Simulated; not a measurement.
# MnO: what the fields show

The calculation's input:

```
crystal:
  lattice:
    - [0.0, 2.2655796914, 2.2655796914]
    - [2.2655796914, 0.0, 2.2655796914]
    - [2.2655796914, 2.2655796914, 0.0]
  atoms:
    - { symbol: Mn, position: [0.0, 0.0, 0.0], spin: 4.0 }
    - { symbol: O, position: [0.5, 0.5, 0.5] }
magnetization:
  spin_polarized: true
kpoints:
  mp_grid: { grid: [16, 16, 16] }
scf:
  occupations: { method: fermi_dirac, width: 0.05 }
hamiltonian:
  xc: pbe
  pseudopotentials: { kind: paw }
output:
  forces: true
  stress: true
  eigenvalues: true
  efg: { contact_densities: true }
  write_density: true
  write_potential: true
  elf: true
  volumetric_format: npy
```

Command:

```sh
dft run input.yaml --threads 1 --pin off --max-ram 3072MiB --backend cpu --events-out ev --progress --plain --runs-dir out
```

Below, planes, directions and counts refer to the conventional cell (a = 4.53 Å, b = 4.53 Å, c = 4.53 Å, α = 90.00°, β = 90.00°, γ = 90.00°).

Space group Fm-3m; computed pressure about −6 GPa in this cell; spin-polarised.

Method: DFT, PBE, PAW with the program's default frozen-core files, scalar-relativistic.

Core electrons are frozen (PAW), and the valence fields are smoothed inside the atomic spheres.

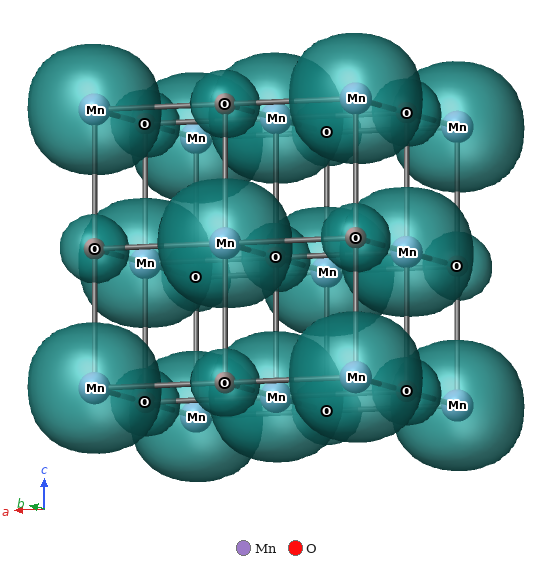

Figure 1. Isosurfaces of the spin density at +0.1 (teal) and −0.1 e/Å³ (pink), seen at an oblique angle. Sticks mark near contacts.

Which atoms carry the moments, and with what signs?

Answer. The spin density sits on Mn: +4.2 μB (×4) in one cell of 8 atoms, with smaller moments on O (up to +0.24 μB): parallel moments, as they must be, since the calculation's own cell holds one magnetic site. The cell of the calculation (2 atoms) carries 4.9 μB of net spin moment. Only one sign reaches the isovalue.

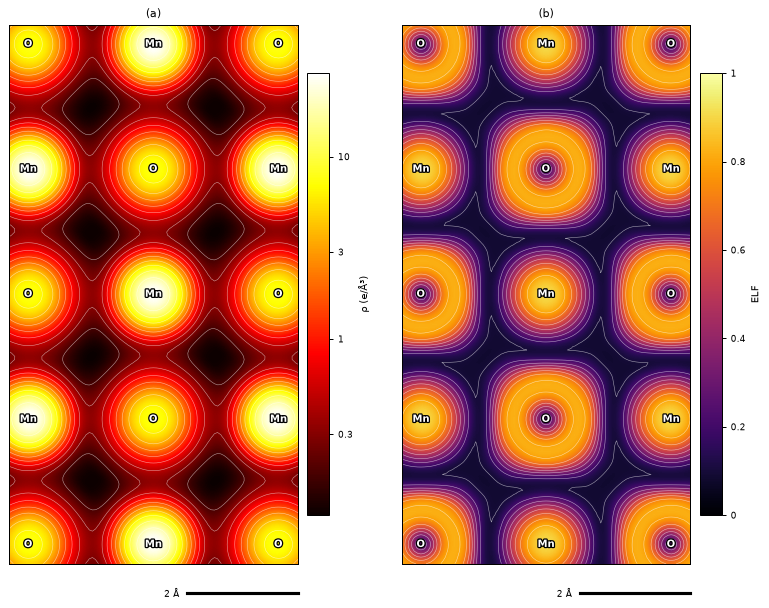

Figure 2. (a) valence pseudo-density; (b) ELF on the (001) plane of the conventional cell.

What do the fields say about this system?

Answer.
- The plane passes through Mn and O nuclei.
- Mn–O (2.27 Å): ρ at the midpoint is about 0.33 e/Å³; the ELF peaks at about 0.80 in the valence shell of O, 0.6 Å from its nucleus, and is about 0.15 at the midpoint: no localised pair shows between them.
- Between the atoms the lowest density in this plane is 0.11 e/Å³.
- The features right at Mn lie inside the PAW spheres, where the map follows smoothed inner orbitals and isn't to be read closely.

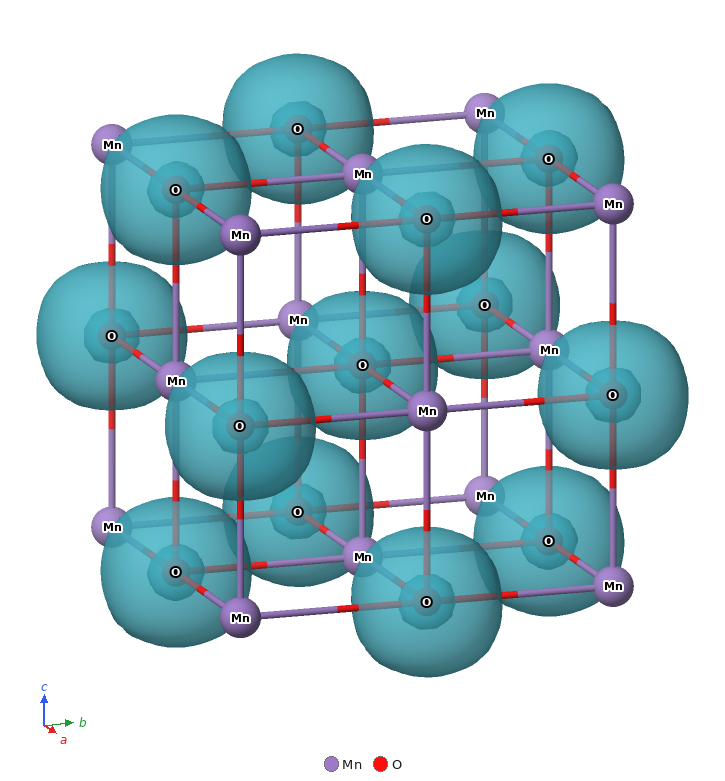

Figure 3. Isosurface of the ELF at 0.65 (cyan), seen slightly off an axis. Core shells and regions of very low density are left out. Sticks mark near contacts.

Where are the electrons localised?

Answer. The ELF exceeds this value in four regions wrapped around O (the valence shell of each), counted in one cell of 8 atoms. Regions shared between cells count once.

Does the calculation make it a metal, or give it a gap?

Answer. It is gapless in this calculation (a metal or semimetal); semilocal functionals without U, or without the true magnetic order, often close the gap of such compounds.

Run time: a run of the calculation behind this (2 atoms in its input) needed 9.8 s of wall time on one thread of Intel Xeon Platinum 8488C (Sapphire Rapids), with a peak memory of 0.49 GiB. The host was shared, so the time is rough. The program was a development build.
